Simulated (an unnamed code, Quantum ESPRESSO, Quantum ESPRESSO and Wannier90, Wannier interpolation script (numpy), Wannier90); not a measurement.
# CdAg: spin Hall conductivity from Wannier functions

Aim: the intrinsic spin Hall conductivity of CdAg and its change with filling.

Calculated with Quantum ESPRESSO and Wannier90; PBE, plane waves, spinors with spin–orbit coupling; Wannier interpolation.

## (1) Set-up

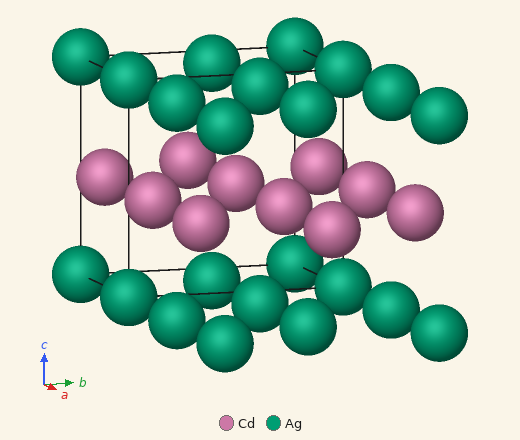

The starting structure, seen slightly off an axis (cadmium pink, silver teal). 3×1×1 cells are drawn. This picture shows the conventional cell, with its axes. Some periodic images of atoms are drawn too.

As a file:

```cif
data_structure
_symmetry_space_group_name_H-M 'P 1'
_symmetry_Int_Tables_number 1
_cell_length_a 2.9293
_cell_length_b 2.9293
_cell_length_c 4.6934
_cell_angle_alpha 90.000
_cell_angle_beta 90.000
_cell_angle_gamma 109.980
_cell_volume 37.85
loop_
_atom_site_label
_atom_site_type_symbol
_atom_site_fract_x
_atom_site_fract_y
_atom_site_fract_z
_atom_site_occupancy
Cd1 Cd 0.50000 0.50000 0.50000 1
Ag2 Ag 0.00000 0.00000 0.00000 1
```

The cell is taken from the Materials Project. The cell comes from a database of computed structures and need not be a phase that has been made.

## (2) SCF on spinors

Without spin–orbit coupling the spin Hall conductivity of a non-magnetic crystal vanishes, so the run uses two-component states. It also sets the energy scale for the windows of the Wannier step.

File scf.in:

```
&control
  calculation = 'scf', prefix = 'w', outdir = './tmp', pseudo_dir = './pseudo'
/
&system
  ibrav = 0, nat = 2, ntyp = 2
  ecutwfc = 87
  occupations = 'smearing', smearing = 'fd', degauss = 0.003675
  nbnd = 55
  noncolin = .true., lspinorb = .true.
/
&electrons
  conv_thr = 1e-09, mixing_beta = 0.4, mixing_mode = 'plain', electron_maxstep = 100
/
CELL_PARAMETERS angstrom
 1.68062160 -2.39927887 0.00000000
 1.68062160 2.39927887 0.00000000
 0.00000000 0.00000000 4.69335226
ATOMIC_SPECIES
 Cd 1.0 Cd.upf
 Ag 1.0 Ag.upf
ATOMIC_POSITIONS crystal
 Cd 0.50000000 0.50000000 0.50000000
 Ag 0.00000000 0.00000000 0.00000000
K_POINTS automatic
 8 8 5 0 0 0
```

Run with:

```
$ OMP_NUM_THREADS=1 mpirun -n 2 pw.x -nk 2 -in scf.in > scf.out
```

The log of the run:

```text
[excerpt: banner, timings and solver notes left out]
Program PWSCF v.7.5 starts
     bravais-lattice index     =            0
     lattice parameter (alat)  =       5.5356  a.u.
     unit-cell volume          =     255.4232 (a.u.)^3
     number of atoms/cell      =            2
     number of atomic types    =            2
     number of electrons       =        39.00
     number of Kohn-Sham states=           55
     kinetic-energy cutoff     =      87.0000  Ry
     charge density cutoff     =     348.0000  Ry
     scf convergence threshold =      1.0E-09
     mixing beta               =       0.4000
     number of iterations used =            8  plain     mixing
     Exchange-correlation= PBE
                           (   1   4   3   4   0   0   0)
     Non magnetic calculation with spin-orbit
     celldm(1)=   5.535649  celldm(2)=   0.000000  celldm(3)=   0.000000
     celldm(4)=   0.000000  celldm(5)=   0.000000  celldm(6)=   0.000000
     crystal axes: (cart. coord. in units of alat)
               a(1) = (   0.573720  -0.819051   0.000000 )
               a(2) = (   0.573720   0.819051   0.000000 )
               a(3) = (   0.000000   0.000000   1.602188 )
     reciprocal axes: (cart. coord. in units 2 pi/alat)
               b(1) = (  0.871505 -0.610462  0.000000 )
               b(2) = (  0.871505  0.610462 -0.000000 )
               b(3) = ( -0.000000  0.000000  0.624146 )
     PseudoPot. # 1 for Cd read from file:
     ./pseudo/Cd.upf
     Pseudo is Norm-conserving + core correction, Zval = 20.0
     Generated using ONCVPSP code by D. R. Hamann
     PseudoPot. # 2 for Ag read from file:
     ./pseudo/Ag.upf
     Pseudo is Norm-conserving + core correction, Zval = 19.0
     Generated using ONCVPSP code by D. R. Hamann
     atomic species   valence    mass     pseudopotential
     Cd               20.00     1.00000     Cd( 1.00)
     Ag               19.00     1.00000     Ag( 1.00)
      8 Sym. Ops., with inversion, found
   Cartesian axes
     site n.     atom                  positions (alat units)
         1        Cd     tau(   1) = (   0.5737204   0.0000000   0.8010940  )
         2        Ag     tau(   2) = (   0.0000000   0.0000000   0.0000000  )
     number of k points=    63  Fermi-Dirac smearing, width (Ry)=  0.0037
                       cart. coord. in units 2pi/alat
        k(    1) = (   0.0000000   0.0000000   0.0000000), wk =   0.0031250
        k(    2) = (   0.0000000   0.0000000   0.1248293), wk =   0.0062500
[... cut ...]
   -45.8376 -45.8376 -42.8315 -42.8315 -37.7483 -37.7483 -37.7298 -37.7298
     6.5414   6.5414   6.8454   6.8454   7.3386   7.3386   7.7170   7.7170
     8.4346   8.4346  10.8310  10.8310  11.4363  11.4363  11.9868  11.9868
    12.2758  12.2758  13.2188  13.2188  14.8590  14.8590  17.6867  17.6867
    20.9715  20.9715  21.5491  21.5491  21.7550  21.7550  25.8098  25.8098
    26.9927  26.9927  27.0842  27.0842  28.0906  28.0906  28.6441
          k =-0.8715 0.0000 0.1248 (  3516 PWs)   bands (ev):
   -86.5749 -86.5749 -75.7968 -75.7968 -51.6831 -51.6831 -45.8857 -45.8857
   -45.8379 -45.8379 -42.8316 -42.8316 -37.7484 -37.7484 -37.7299 -37.7299
     6.5717   6.5717   6.8779   6.8779   7.3911   7.3911   7.7987   7.7987
     8.4387   8.4387  10.7362  10.7362  11.1832  11.1832  11.8508  11.8508
    12.2201  12.2201  13.2138  13.2138  15.4956  15.4956  17.6626  17.6626
    20.3847  20.3847  20.7513  20.7513  21.8520  21.8520  26.3882  26.3882
    27.3672  27.3672  27.7695  27.7695  28.2327  28.2327  28.3896
          k =-0.8715 0.0000 0.2497 (  3514 PWs)   bands (ev):
   -86.5749 -86.5749 -75.7968 -75.7968 -51.6831 -51.6831 -45.8856 -45.8856
   -45.8379 -45.8379 -42.8317 -42.8317 -37.7485 -37.7485 -37.7300 -37.7300
     6.6216   6.6216   6.9324   6.9324   7.4824   7.4824   7.9455   7.9455
     8.4469   8.4469  10.5661  10.5661  10.8414  10.8414  11.6224  11.6224
    12.1628  12.1628  13.2086  13.2086  16.9042  16.9042  17.6086  17.6086
    18.9211  18.9211  19.6008  19.6008  23.1138  23.1138  25.4460  25.4460
    26.3925  26.3925  27.7979  27.7979  30.6785  30.6786  31.6044
     the Fermi energy is    16.6698 ev
!    total energy              =    -660.62348156 Ry
     estimated scf accuracy    <          9.3E-10 Ry
     smearing contrib. (-TS)   =      -0.00017414 Ry
     internal energy E=F+TS    =    -660.62330742 Ry
     The total energy is F=E-TS. E is the sum of the following terms:
     one-electron contribution =    -294.61658411 Ry
     hartree contribution      =     165.09314152 Ry
     xc contribution           =     -94.79819931 Ry
     ewald contribution        =    -436.30166551 Ry
     convergence has been achieved in   9 iterations
     XML data file, charge density, pseudopotentials, collected wavefunctions
     Called by init_run:
     Called by electrons:
     Called by c_bands:
     Called by *egterg:
     Called by h_psi:
                                        0.00s GPU  (    1239 calls)
     General routines
     Parallel routines
=------------------------------------------------------------------------------=
   JOB DONE.
=------------------------------------------------------------------------------=
=------------------------------------------------------------------------------=
   JOB DONE.
=------------------------------------------------------------------------------=
```

Run time: 2.7 min. Hardware: 2 MPI ranks of Arm Neoverse V2, shared host; 5.4 min of CPU time.

This step gave:

* Fermi energy: 16.67 eV

The run, held to time reversal, converged; its Fermi energy lies at 16.67 eV on this program's zero.

## (3) States along a path

A path that lies mostly off the mesh serves as the test of the interpolation.

File bands.in:

```
&control
  calculation = 'bands', prefix = 'w', outdir = './tmp', pseudo_dir = './pseudo', verbosity = 'low'
/
&system
  ibrav = 0, nat = 2, ntyp = 2
  ecutwfc = 87
  occupations = 'smearing', smearing = 'fd', degauss = 0.003675
  nbnd = 55
  noncolin = .true., lspinorb = .true.
/
&electrons
  conv_thr = 1e-09, mixing_beta = 0.4, mixing_mode = 'plain', electron_maxstep = 100, diago_full_acc = .true.
/
CELL_PARAMETERS angstrom
 1.68062160 -2.39927887 0.00000000
 1.68062160 2.39927887 0.00000000
 0.00000000 0.00000000 4.69335226
ATOMIC_SPECIES
 Cd 1.0 Cd.upf
 Ag 1.0 Ag.upf
ATOMIC_POSITIONS crystal
 Cd 0.50000000 0.50000000 0.50000000
 Ag 0.00000000 0.00000000 0.00000000
K_POINTS crystal_b
6
 0.00000000 0.00000000 0.00000000 10
 -0.50000000 0.50000000 0.00000000 10
 -0.37266437 0.62733563 0.00000000 10
 0.37266437 0.37266437 0.00000000 10
 0.00000000 0.00000000 0.00000000 10
 0.00000000 0.00000000 0.50000000 10
```

Run with:

```
$ OMP_NUM_THREADS=1 mpirun -n 2 pw.x -nk 2 -in bands.in > bands.out
```

The log of the run:

```text
[excerpt: banner, timings and solver notes left out]
[banner, memory and clock lines left out]
     bravais-lattice index     =            0
     lattice parameter (alat)  =       5.5356  a.u.
     unit-cell volume          =     255.4232 (a.u.)^3
     number of atoms/cell      =            2
     number of atomic types    =            2
     number of electrons       =        39.00
     number of Kohn-Sham states=           55
     kinetic-energy cutoff     =      87.0000  Ry
     charge density cutoff     =     348.0000  Ry
     Exchange-correlation= PBE
[...]
-86.5803 -86.5803 -75.8065 -75.8065 -51.6642 -51.6642 -45.8377 -45.8377
   -45.8303 -45.8303 -42.8014 -42.8014 -37.7302 -37.7302 -37.6602 -37.6602
     6.7173   6.7173   6.7676   6.7676   7.7067   7.7067   7.8354   7.8354
     8.1196   8.1196   9.5042   9.5042  10.0293  10.0293  11.0098  11.0098
    11.4169  11.4169  12.1200  12.1200  12.3145  12.3145  12.5659  12.5659
    26.0429  26.0429  26.3930  26.3930  29.5237  29.5237  30.6021  30.6021
    30.6655  30.6655  32.0346  32.0346  32.3530  32.3530  33.4708
     XML data file, pseudopotentials, collected wavefunctions
                                        0.00s GPU  (     918 calls)
                                        0.00s GPU  (     918 calls)
```

Wall time 1.7 min (2 MPI ranks).

## (4) States on the Wannier mesh

This interface needs every point of a uniform mesh, without symmetry, and many empty states for the outer window.

File nscf.in:

```
&control
  calculation = 'nscf', prefix = 'w', outdir = './tmp', pseudo_dir = './pseudo', verbosity = 'low'
/
&system
  ibrav = 0, nat = 2, ntyp = 2
  ecutwfc = 87
  occupations = 'smearing', smearing = 'fd', degauss = 0.003675
  nbnd = 90
  noncolin = .true., lspinorb = .true.
  nosym = .true., noinv = .true.
/
&electrons
  conv_thr = 1e-09, mixing_beta = 0.4, mixing_mode = 'plain', electron_maxstep = 100, diago_full_acc = .true.
/
CELL_PARAMETERS angstrom
 1.68062160 -2.39927887 0.00000000
 1.68062160 2.39927887 0.00000000
 0.00000000 0.00000000 4.69335226
ATOMIC_SPECIES
 Cd 1.0 Cd.upf
 Ag 1.0 Ag.upf
ATOMIC_POSITIONS crystal
 Cd 0.50000000 0.50000000 0.50000000
 Ag 0.00000000 0.00000000 0.00000000
K_POINTS crystal
75
 0.0000000000 0.0000000000 0.0000000000 0.01333333
 0.0000000000 0.0000000000 0.3333333333 0.01333333
 0.0000000000 0.0000000000 0.6666666667 0.01333333
 ... (the rest of the uniform mesh)
```

Run with:

```
$ OMP_NUM_THREADS=1 mpirun -n 2 pw.x -nk 2 -in nscf.in > nscf.out
```

The log of the run:

```text
[excerpt: banner, timings and solver notes left out]
[banner, memory and clock lines left out]
     bravais-lattice index     =            0
     lattice parameter (alat)  =       5.5356  a.u.
     unit-cell volume          =     255.4232 (a.u.)^3
     number of atoms/cell      =            2
     number of atomic types    =            2
     number of electrons       =        39.00
     number of Kohn-Sham states=           90
     kinetic-energy cutoff     =      87.0000  Ry
     charge density cutoff     =     348.0000  Ry
[...]
37.4500  37.4500  38.1389  38.1389  39.9014  39.9014  40.6045  40.6045
    40.7226  40.7226  41.2848  41.2848  42.9614  42.9614  43.2996  43.2996
    44.0539  44.0539  44.4759  44.4759  47.8431  47.8431  48.5034  48.5034
    49.2329  49.2329  50.1145  50.1145  51.1771  51.1771  51.4567  51.4567
    53.3893  53.3893
     the Fermi energy is    16.6817 ev
     (compare with:    16.6698 eV, computed in scf)
     XML data file, pseudopotentials, collected wavefunctions
                                        0.00s GPU  (    1681 calls)
                                        0.00s GPU  (    1681 calls)
```

It took 6.2 min on 2 MPI ranks; 12 min of CPU time.

## (5) Overlaps, projections and spin matrices

Overlaps between neighbouring points give spreads and the position operator; the spin matrices serve the spin current.

File pw2wan.in:

```
&inputpp
  outdir = './tmp', prefix = 'w', seedname = 'w'
  write_mmn = .true., write_amn = .true., write_spn = .true., spn_formatted = .true.
/
```

Run with:

```
$ OMP_NUM_THREADS=1 mpirun -n 2 pw2wannier90.x -in pw2wan.in > pw2wannier90.out
```

The log of the run:

```text
[excerpt: banner, timings and solver notes left out]
[banner, memory and clock lines left out]
     Reading nscf_save data
     ./tmp/w.save/
     IMPORTANT: XC functional enforced from input :
     Exchange-correlation= PBE
                           (   1   4   3   4   0   0   0)
     Any further DFT definition will be discarded
     Please, verify this is what you really want
     Reading collected, re-writing distributed wavefunctions
      Spin CASE ( non-collinear )
  Wannier mode is: standalone
  -----------------
  *** Reading nnkp
  -----------------
[...]
0.573720    0.000000    0.801094  1  1  1    1.000000
[... cut ...]
  *** Compute  A projections
  Number of local k points =       75
  AMN calculated
  ---------------
  *** Compute  M
  ---------------
  Number of local k points =       75
  MMN calculated
  ------------------
  *** Compute  Spin
  ------------------
  Number of local k points =       75
  SPIN calculated
  *** Orbital terms are not computed
  *** SHC terms are not computed
  ----------------
  *** Write bands
  ----------------
  *** Plot info is not printed
  *** Parity info is not printed
  ------------
  *** Stop pp
  ------------
     Internal routines:
     Internal routines:
```

Elapsed: 66 s, on 2 MPI ranks.

## (6) Wannier90

The subspace is chosen for smoothness across the zone with the frozen states kept; with no localisation steps the functions are the projections of the trial orbitals on that subspace.

File w.win:

```
num_wann = 36
num_bands = 74
exclude_bands = 1-16
dis_win_max = 50.89
dis_froz_max = 19.67
dis_num_iter = 100
dis_conv_tol = 1e-7
dis_mix_ratio = 0.8
num_iter = 0
conv_tol = 1e-6
conv_window = 4
num_print_cycles = 50
guiding_centres = true
spinors = true
spn_formatted = true
write_u_matrices = true
begin projections
f=0.500000,0.500000,0.500000:s;p;d
f=0.000000,0.000000,0.000000:s;p;d
end projections
begin unit_cell_cart
ang
 1.68062160 -2.39927887 0.00000000
 1.68062160 2.39927887 0.00000000
 0.00000000 0.00000000 4.69335226
end unit_cell_cart
begin atoms_frac
Cd 0.50000000 0.50000000 0.50000000
Ag 0.00000000 0.00000000 0.00000000
end atoms_frac
mp_grid = 5 5 3
begin kpoints
 0.0000000000 0.0000000000 0.0000000000
 0.0000000000 0.0000000000 0.3333333333
 0.0000000000 0.0000000000 0.6666666667
 ... (the rest of the uniform mesh)
end kpoints
```

Run with:

```
$ OMP_NUM_THREADS=1 mpirun -n 2 wannier90.x w > wannier90.out
```

The log of the run:

```text
[excerpt: banners, tables of k-points and intermediate centres left out]
                                    SYSTEM
                                    ------
                              Lattice Vectors (Ang)
                    a_1     1.680622  -2.399279   0.000000
                    a_2     1.680622   2.399279   0.000000
                    a_3     0.000000   0.000000   4.693352
                   Unit Cell Volume:      37.84982  (Ang^3)
                        Reciprocal-Space Vectors (Ang^-1)
                    b_1     1.869304  -1.309390   0.000000
                    b_2     1.869304   1.309390  -0.000000
                    b_3    -0.000000   0.000000   1.338741
 *----------------------------------------------------------------------------*
 |   Site       Fractional Coordinate          Cartesian Coordinate (Ang)     |
 +----------------------------------------------------------------------------+
 | cd   1   0.50000   0.50000   0.50000   |    1.68062   0.00000   2.34668    |
 | ag   1   0.00000   0.00000   0.00000   |    0.00000   0.00000   0.00000    |
 *----------------------------------------------------------------------------*
                                ------------
                                K-POINT GRID
                                ------------
             Grid size =  5 x  5 x  3      Total points =   75
 *---------------------------------- MAIN ------------------------------------*
 |  Number of Wannier Functions               :                36             |
 |  Number of Objective Wannier Functions     :                36             |
 |  Number of input Bloch states              :                74             |
[... cut ...]
  WF centre and spread    4  (  1.680622,  0.000000,  2.346676 )     1.90499419
  WF centre and spread    5  (  1.680622,  0.000000,  2.346676 )     1.96808997
  WF centre and spread    6  (  1.680622, -0.000000,  2.346676 )     1.96808997
  WF centre and spread    7  (  1.680622, -0.000000,  2.346676 )     1.90122904
  WF centre and spread    8  (  1.680622, -0.000000,  2.346676 )     1.90122904
  WF centre and spread    9  (  1.680622,  0.000000,  2.346676 )     0.58989914
  WF centre and spread   10  (  1.680622, -0.000000,  2.346676 )     0.58989914
  WF centre and spread   11  (  1.680622, -0.000000,  2.346676 )     0.59667130
  WF centre and spread   12  (  1.680622,  0.000000,  2.346676 )     0.59667130
  WF centre and spread   13  (  1.680622,  0.000000,  2.346676 )     0.58563714
  WF centre and spread   14  (  1.680622,  0.000000,  2.346676 )     0.58563714
  WF centre and spread   15  (  1.680622, -0.000000,  2.346676 )     0.59122438
  WF centre and spread   16  (  1.680622,  0.000000,  2.346676 )     0.59122438
  WF centre and spread   17  (  1.680622,  0.000000,  2.346676 )     0.59177491
  WF centre and spread   18  (  1.680622, -0.000000,  2.346676 )     0.59177491
  WF centre and spread   19  (  0.000000,  0.000000,  0.000000 )     2.07176061
  WF centre and spread   20  (  0.000000,  0.000000,  0.000000 )     2.07176061
  WF centre and spread   21  (  0.000000,  0.000000, -0.000000 )     2.08580964
  WF centre and spread   22  ( -0.000000,  0.000000,  0.000000 )     2.08580964
  WF centre and spread   23  (  0.000000,  0.000000, -0.000000 )     2.05270920
  WF centre and spread   24  (  0.000000,  0.000000, -0.000000 )     2.05270920
  WF centre and spread   25  (  0.000000,  0.000000,  0.000000 )     2.04833752
  WF centre and spread   26  ( -0.000000, -0.000000, -0.000000 )     2.04833752
  WF centre and spread   27  ( -0.000000, -0.000000, -0.000000 )     0.66697937
  WF centre and spread   28  (  0.000000, -0.000000,  0.000000 )     0.66697937
  WF centre and spread   29  (  0.000000, -0.000000, -0.000000 )     0.66572654
  WF centre and spread   30  ( -0.000000, -0.000000, -0.000000 )     0.66572654
  WF centre and spread   31  ( -0.000000,  0.000000,  0.000000 )     0.68430177
  WF centre and spread   32  ( -0.000000,  0.000000, -0.000000 )     0.68430177
  WF centre and spread   33  (  0.000000,  0.000000,  0.000000 )     0.67039562
  WF centre and spread   34  (  0.000000, -0.000000,  0.000000 )     0.67039562
  WF centre and spread   35  (  0.000000,  0.000000, -0.000000 )     0.65968329
  WF centre and spread   36  ( -0.000000, -0.000000, -0.000000 )     0.65968329
  Sum of centres and spreads ( 30.251189,  0.000000, 42.240170 )    44.63281881
         Spreads (Ang^2)       Omega I      =    25.715097686
        ================       Omega D      =     0.000114867
                               Omega OD     =    18.917606279
    Final Spread (Ang^2)       Omega Total  =    44.632818831
 Writing checkpoint file w.chk... done
 *---------------------------------------------------------------------------*
 |                               PLOTTING                                    |
 *---------------------------------------------------------------------------*
 *===========================================================================*
 *===========================================================================*
 All done: wannier90 exiting
```

Numbers from this step:

- gauge-invariant spread: 25.72 Å²
- diagonal spread: 1.15e-4 Å²
- off-diagonal spread: 18.92 Å²
- total spread: 44.63 Å²

(Continued in part 2 of 2.)

[Logs and program files are shortened in this print: banners, set-up blocks, solver, clock and traceback lines can be left out without a mark of their own.]

[Logs are printed without paths, hosts, clocks, repeated set-up lines and the standing remarks that a program may print on its own settings, such as how far it seeks lower states.]

[Hosts, paths, dates, database ids (printed as entryN), source tags and the programs' standing remarks are cut or masked in the printed files.]

[Where a cell is said to come from a database of computed structures, the database is the Materials Project.]

[Lattice constants of own cells that a recipe calls measured were typed without a cited source.]
